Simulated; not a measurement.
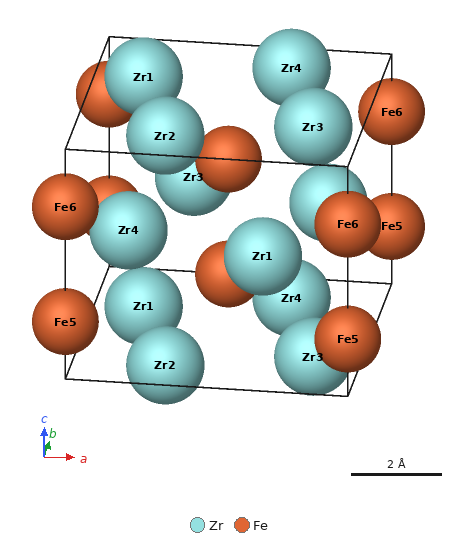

Fig. 1: The structure as given in the input (spheres-only view of the cell 2 times as large as that of the calculation, set on its symmetry axes, seen at an oblique angle; atoms are numbered from 1 in the order of the input). An atom can appear more than once, as a periodic image.

**Single-point calculation of Zr2Fe (part 1 of 2)**

System: Zr2Fe (6 atoms in the cell).
Method: DFT r2SCAN, scalar-relativistic, plane waves, PAW, spin-polarised.

The structure derives from an entry of the Crystallography Open Database. It belongs to a series of runs on one base structure; here: the database's cell and atoms. Figures and captions count atoms from 1; the log counts them from 0 in places.

## Input
```yaml
crystal:
  lattice:
    - [-3.1925, 3.1925, 2.798]
    - [3.1925, -3.1925, 2.798]
    - [3.1925, 3.1925, -2.798]
  atoms:
    - { symbol: Zr, position: [0.6728, 0.1728, 0.8456], spin: -0.19 }
    - { symbol: Zr, position: [0.1728, 0.3272, 0.5], spin: -0.19 }
    - { symbol: Zr, position: [0.3272, 0.8272, 0.1544], spin: -0.19 }
    - { symbol: Zr, position: [0.8272, 0.6728, 0.5], spin: -0.19 }
    - { symbol: Fe, position: [0.25, 0.25, 0.0], spin: 2.51 }
    - { symbol: Fe, position: [0.75, 0.75, 0.0], spin: 2.51 }
basis:
  ecutwfc: 500
kpoints:
  mp_grid: { grid: [8, 8, 8] }
hamiltonian:
  xc: r2scan
scf:
  occupations: { method: gaussian, width: 0.1 }
output:
  forces: true
  stress: true
  eigenvalues: true
  populations: true
  write_density: true
  write_potential: true
  elf: true
  volumetric_format: npy
magnetization:
  spin_polarized: true
```

Machine: 1 thread of Arm Neoverse V1, 24 GiB of memory available, shared host.

Command:
```bash
dft run input.yaml --threads 1 --pin off --max-ram 2560MiB --backend cpu --events-out ev --progress --plain --runs-dir out
```

## The program's output
```
Engine: dft, aarch64-unknown-linux-gnu
Pseudopotentials: kind: paw
Pseudopotential: Zr, paw, valence charge 12, recommended cutoff 500 eV (meta_gga), Zr.paw
Pseudopotential: Fe, paw, valence charge 16, recommended cutoff 500 eV (meta_gga), Fe.paw
Functional definition: r2SCAN
  parameter k0 = 0.174
  parameter k1 = 0.065
  parameter a1 = 4.9479
  exchange = r2scan_x(k0 = k0, k1 = k1, a1 = a1)
  correlation = r2scan_c
Crystal: 6 atoms, lattice volume = 114.069 Å³
Basis set: ecut = 500 eV, 2919 PW (Γ), exchange–correlation on 160×160×160 points (64 copies of the dense FFT grid, shifted against one another)
Bands: 52, of which v1, the nominal top of the filled ones, is band 40 counted from 1 (39 counted from 0)
Symmetry: 16 space group operations
Space group: I4/mcm (ITA 140), of the structure as read, at distance tolerance 4.8e-5 Å
Magnetic group: BNS 140.541 (UNI 1201), of the structure as read, at distance tolerance 4.8e-5 Å
k-points: 59 of 512
Non-local potential: Zr, projectors of the file, l = 0: 3, l = 1: 2, l = 2: 2, l = 3: 2
Non-local potential: Fe, projectors of the file, l = 0: 3, l = 1: 2, l = 2: 3, l = 3: 1
PAW form: soft (Blöchl's): semilocal exchange-correlation on the pseudo side does not see the compensation charge
PAW frozen core: Zr, regenerated for the run's functional (the file was generated under x = pbe(κ = 0.804, μ = 0.2195149727645171), c = pbe(β = 0.06672455060314922))
PAW frozen core: Fe, regenerated for the run's functional (the file was generated under x = pbe(κ = 0.804, μ = 0.2195149727645171), c = pbe(β = 0.06672455060314922))
PAW one-centre angular grid: Zr, 590 points (default); XC on 160 Gauss nodes
PAW one-centre angular grid: Fe, 590 points (default); XC on 160 Gauss nodes
Initial density: superposition of atomic densities (chi_scale 0.1, normalization cell)
Starting moments: Σ|m| = 5.78 μB on 6 of 6 sites
Initial wavefunctions: pseudopotential atomic-orbital guess
Functional: x = r2scan, c = r2scan; τ floored in thin density (d = 2e-4 eV/Å³)
SCF iter   1: F=—  HF=-25751.013238 eV  |F-HF|=—  |Δ(HF+E_count)|=         —  Δρ=2.67e-2 (↑2.32e-2 ↓2.67e-2)  dr2=3.33e0  dr2_τ=2.31e-2  dr2_m=5.55e-2  M=3.240 μB ∫|m|=5.767 μB  β_m=1.00  ethr=3.10e-3  ⟨swp⟩=4.9  Hψ=19445  notcnv=0
Mixer restart at iter 1: flushing history
preconditioner: auto → Kerker (q_TF=auto, 2.572 Å⁻¹)  [metal: Δε(μ)=0.009 eV  Ē_g=4.415 eV  σ=0.100 eV  W_gap=0.05  n_scr=34 (ndim 8)  ℏωp=19.7 eV  f_vac=0.000  D(μ)=7.47/eV (n_scr^D=70)]
spin=Collinear: Kerker preconditioning applied to the charge; magnetization (m = ρ↑ − ρ↓) channel mixes plain (no charge-response kernel on spin).
SCF iter   2: F=—  HF=-25750.890271 eV  |F-HF|=—  |Δ(HF+E_count)|=   1.23e-1  Δρ=1.67e-2 (↑1.49e-2 ↓1.67e-2)  dr2=2.58e0  dr2_τ=5.01e-3  dr2_m=1.39e-2  M=2.851 μB ∫|m|=6.085 μB  β_m=1.00  ethr=3.10e-3  ⟨swp⟩=2.1  Hψ=9907  notcnv=0  defer=430  κ⁻¹=1.0e0(r=1)
SCF iter   3: F=—  HF=-25751.256500 eV  |F-HF|=—  |Δ(HF+E_count)|=   3.66e-1  Δρ=1.39e-2 (↑1.23e-2 ↓1.39e-2)  dr2=2.02e0  dr2_τ=2.50e-3  dr2_m=3.09e-3  M=2.663 μB ∫|m|=6.210 μB  β_m=1.00  ethr=3.10e-3  ⟨swp⟩=2.0  Hψ=7026  notcnv=0  defer=430  κ⁻¹=5.5e-2(r=2)
SCF iter   4: F=—  HF=-25751.649103 eV  |F-HF|=—  |Δ(HF+E_count)|=   3.93e-1  Δρ=5.40e-3 (↑5.40e-3 ↓4.70e-3)  dr2=2.23e-1  dr2_τ=1.45e-3  dr2_m=3.69e-3  M=2.211 μB ∫|m|=6.435 μB  β_m=1.00  ethr=2.53e-3  ⟨swp⟩=3.3  Hψ=10876  notcnv=0  defer=463  κ⁻¹=9.7e-3(r=3)
SCF iter   5: F=—  HF=-25751.592592 eV  |F-HF|=—  |Δ(HF+E_count)|=         —  Δρ=5.37e-3 (↑5.37e-3 ↓3.66e-3)  dr2=5.63e-2  dr2_τ=7.44e-4  dr2_m=6.82e-3  M=2.230 μB ∫|m|=6.160 μB  β_m=1.00  ethr=2.78e-4  ⟨swp⟩=2.1  Hψ=9863  notcnv=0  defer=454
Mixer restart at iter 5: flushing history
SCF iter   6: F=—  HF=-25751.625974 eV  |F-HF|=—  |Δ(HF+E_count)|=   3.34e-2  Δρ=3.31e-3 (↑3.31e-3 ↓2.78e-3)  dr2=2.85e-2  dr2_τ=4.33e-4  dr2_m=4.67e-4  M=2.276 μB ∫|m|=6.072 μB  β_m=1.00  ethr=7.04e-5  ⟨swp⟩=2.0  Hψ=8491  notcnv=0  defer=454  κ⁻¹=1.0e0(r=1)
SCF iter   7: F=—  HF=-25751.687553 eV  |F-HF|=—  |Δ(HF+E_count)|=   6.16e-2  Δρ=2.61e-3 (↑1.50e-3 ↓2.61e-3)  dr2=1.30e-2  dr2_τ=1.98e-4  dr2_m=6.35e-4  M=2.373 μB ∫|m|=5.992 μB  β_m=1.00  ethr=3.56e-5  ⟨swp⟩=2.0  Hψ=11693  notcnv=0  defer=454  κ⁻¹=3.5e-2(r=2)
SCF iter   8: F=—  HF=-25751.707858 eV  |F-HF|=—  |Δ(HF+E_count)|=   2.03e-2  Δρ=1.71e-3 (↑1.31e-3 ↓1.71e-3)  dr2=8.92e-3  dr2_τ=1.01e-4  dr2_m=8.47e-5  M=2.405 μB ∫|m|=6.009 μB  β_m=1.00  ethr=1.63e-5  ⟨swp⟩=2.0  Hψ=9203  notcnv=0  defer=447  κ⁻¹=1.1e-2(r=3)
SCF iter   9: F=—  HF=-25751.727509 eV  |F-HF|=—  |Δ(HF+E_count)|=   1.97e-2  Δρ=4.27e-4 (↑3.24e-4 ↓4.27e-4)  dr2=1.06e-3  dr2_τ=2.96e-6  dr2_m=1.28e-5  M=2.441 μB ∫|m|=6.056 μB  β_m=1.00  ethr=1.11e-5  ⟨swp⟩=2.0  Hψ=10772  notcnv=0  defer=450  κ⁻¹=1.2e-3(r=4)
SCF iter  10: F=—  HF=-25751.728730 eV  |F-HF|=—  |Δ(HF+E_count)|=   1.22e-3  Δρ=3.68e-4 (↑1.69e-4 ↓3.68e-4)  dr2=1.99e-4  dr2_τ=2.10e-6  dr2_m=1.87e-5  M=2.441 μB ∫|m|=6.068 μB  β_m=1.00  ethr=1.33e-6  ⟨swp⟩=2.0  Hψ=8105  notcnv=0  defer=450  κ⁻¹=4.5e-4(r=5)
SCF iter  11: F=—  HF=-25751.728558 eV  |F-HF|=—  |Δ(HF+E_count)|=   1.73e-4  Δρ=1.59e-4 (↑1.10e-4 ↓1.59e-4)  dr2=1.25e-4  dr2_τ=4.30e-7  dr2_m=2.37e-6  M=2.442 μB ∫|m|=6.039 μB  β_m=1.00  ethr=2.49e-7  ⟨swp⟩=2.0  Hψ=10291  notcnv=0  defer=450  κ⁻¹=3.3e-4(r=6)
SCF iter  12: F=—  HF=-25751.728672 eV  |F-HF|=—  |Δ(HF+E_count)|=   1.14e-4  Δρ=4.41e-5 (↑4.41e-5 ↓4.30e-5)  dr2=4.06e-6  dr2_τ=6.49e-8  dr2_m=2.91e-7  M=2.442 μB ∫|m|=6.042 μB  β_m=1.00  ethr=1.57e-7  ⟨swp⟩=2.0  Hψ=8109  notcnv=0  defer=450  κ⁻¹=4.3e-5(r=7)
SCF iter  13: F=—  HF=-25751.728697 eV  |F-HF|=—  |Δ(HF+E_count)|=   2.48e-5  Δρ=3.11e-5 (↑2.35e-5 ↓3.11e-5)  dr2=1.11e-6  dr2_τ=1.68e-8  dr2_m=3.22e-7  M=2.443 μB ∫|m|=6.042 μB  β_m=1.00  ethr=5.07e-9  ⟨swp⟩=2.0  Hψ=10993  notcnv=0  defer=450  κ⁻¹=7.2e-6(r=8)
SCF iter  14: F=—  HF=-25751.728703 eV  |F-HF|=—  |Δ(HF+E_count)|=   6.27e-6  Δρ=2.99e-5 (↑2.99e-5 ↓1.09e-5)  dr2=8.02e-7  dr2_τ=5.06e-9  dr2_m=2.49e-7  M=2.443 μB ∫|m|=6.040 μB  β_m=1.00  ethr=1.38e-9  ⟨swp⟩=2.0  Hψ=10946  notcnv=0  defer=451  κ⁻¹=2.2e-6(r=8)
SCF iter  15: F=—  HF=-25751.728703 eV  |F-HF|=—  |Δ(HF+E_count)|=   1.88e-8  Δρ=1.11e-5 (↑8.32e-6 ↓1.11e-5)  dr2=8.42e-8  dr2_τ=1.68e-9  dr2_m=5.48e-8  M=2.442 μB ∫|m|=6.039 μB  β_m=1.00  ethr=1.00e-9  ⟨swp⟩=2.0  Hψ=10903  notcnv=0  defer=451  κ⁻¹=1.6e-6(r=8)
SCF iter  16: F=—  HF=-25751.728704 eV  |F-HF|=—  |Δ(HF+E_count)|=   5.48e-7  Δρ=7.74e-6 (↑4.33e-6 ↓7.74e-6)  dr2=5.99e-8  dr2_τ=6.19e-10  dr2_m=1.70e-8  M=2.441 μB ∫|m|=6.038 μB  β_m=1.00  ethr=1.05e-10  ⟨swp⟩=2.0  Hψ=10952  notcnv=0  defer=451  κ⁻¹=6.0e-7(r=8)
SCF iter  17: F=—  HF=-25751.728704 eV  |F-HF|=—  |Δ(HF+E_count)|=   2.09e-7  Δρ=5.51e-6 (↑3.24e-6 ↓5.51e-6)  dr2=4.91e-8  dr2_τ=4.90e-10  dr2_m=3.11e-9  M=2.440 μB ∫|m|=6.037 μB  β_m=1.00  ethr=7.48e-11  ⟨swp⟩=2.0  Hψ=10953  notcnv=0  defer=451  κ⁻¹=1.6e-6(r=8)
SCF iter  18: F=—  HF=-25751.728704 eV  |F-HF|=—  |Δ(HF+E_count)|=   1.00e-7  Δρ=2.16e-6 (↑1.82e-6 ↓2.16e-6)  dr2=6.94e-9  dr2_τ=1.50e-10  dr2_m=4.44e-10  M=2.440 μB ∫|m|=6.037 μB  β_m=1.00  ethr=6.13e-11  ⟨swp⟩=2.0  Hψ=10903  notcnv=0  defer=451  κ⁻¹=1.4e-6(r=8)
SCF iter  19: F=-25751.728704 eV  HF=-25751.728704 eV  |F-HF|=3.27e-9  |Δ(HF+E_count)|=   1.01e-8  Δρ=1.63e-6 (↑1.63e-6 ↓1.19e-6)  dr2=9.24e-9  dr2_τ=4.46e-11  dr2_m=3.11e-10  M=2.440 μB ∫|m|=6.037 μB  ethr=8.67e-12  ⟨swp⟩=11.3  Hψ=38820  notcnv=0
SCF 1 converged in 19 iterations: F = -25751.728704 eV  dr2 = 9.24e-9
  greatest PAW one-centre occupation: 1.003 electrons in one spin orbital (limit 2), on the Fe atom at site 5 (counted from 0), in its partial waves of l = 1
```

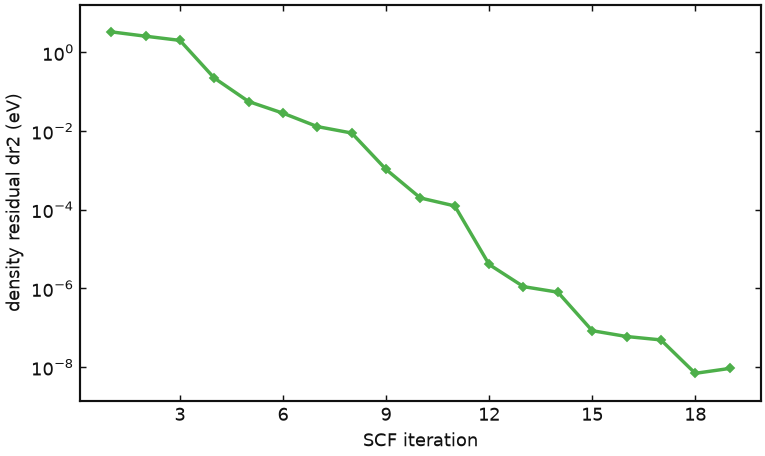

Fig. 2: Convergence of the self-consistent field: density residual dr2 against the SCF iteration. The residual falls almost steadily, with no more than small rises.

```
this state was not tested for a lower state beside it, because the mixer in use, unlike msr1, does not test its closes by its own steps (another_mixer; see scf.mixing.algorithm and scf.lower_state_search)
SCF converged after 19 iterations
Magnetization: 2.4403 μB (41.2201 up, 38.7799 down)
Absolute magnetization: 6.0369 μB (∫|ρ↑−ρ↓|, with the PAW one-centre terms)
Spin contamination: 1.2368 ħ² per cell (⟨S²⟩ above its minimum at these occupations)
Per-site moments (μB) at R_I (Å): [(-0.20229838266129618, 1.1326241479105024), (-0.20229838266129643, 1.1326241479105026), (-0.2022983826612963, 1.1326241479105024), (-0.20229838266129638, 1.1326241479105028), (2.0522136196545837, 1.1326241479105024), (2.0522136196545837, 1.1326241479105024)]
Free energy (F): -25751.728704 eV
Harris-Foulkes:  -25751.728704 eV  (|F-HF|=3.27e-9)
Internal energy: -25751.693030 eV  (E = F + TS)
E sigma→0 (E₀):  -25751.710867 eV
Entropy (-TS):   -0.035674 eV (-5.946 meV/atom)
Fermi energy:    14.923699 eV
```

Timing: the r2SCAN single point behind this (6 atoms in its input) took 3.8 min (wall time) on one thread of Arm Neoverse V1. The machine was shared, and the program was a development build.
